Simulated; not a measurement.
# Neighbours in LuBi, shell by shell

LuBi (space group Fm3̄m, No. 225); a = 6.133 Å. Cell and atoms were relaxed with PBEsol.

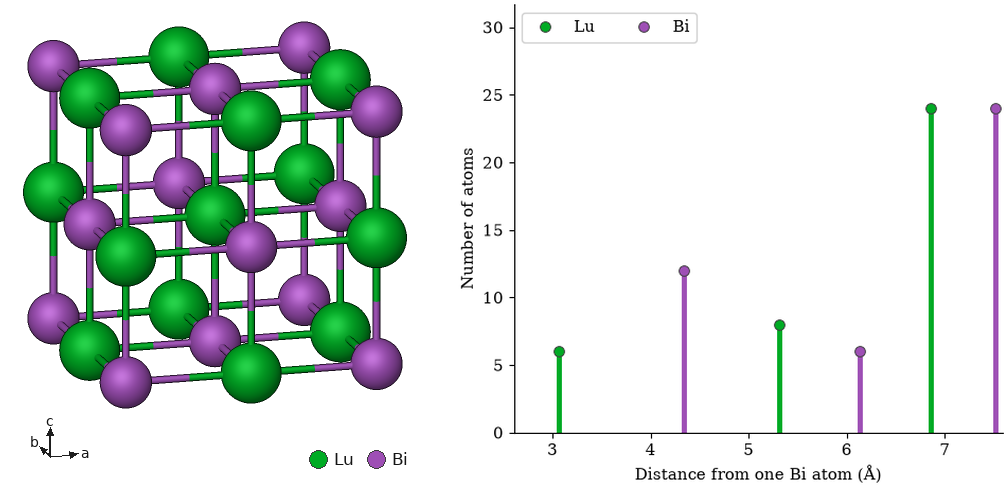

Counting outward from one Bi, the atoms come in shells: 6 Lu at 3.07 Å, 12 Bi at 4.34 Å, 8 Lu at 5.31 Å and 6 Bi at 6.13 Å. A pair distribution function has its peaks at these distances, each broadened by the atoms' motion. The nearest other Bi atoms lie 4.34 Å away, 1.41 times as far as the first shell.

```
distance (Å)  element  atoms
       3.067       Lu      6
       4.337       Bi     12
       5.312       Lu      8
       6.133       Bi      6
       6.857       Lu     24
       7.512       Bi     24
```

The run says nothing on whether this crystal structure is the stable one.

Measured cost: 5.9 s on 8 threads of Arm Neoverse V2, shared host (cell relaxation, PBEsol, LuBi, 2 atoms, k-mesh 14×14×14, cutoff 420 eV).
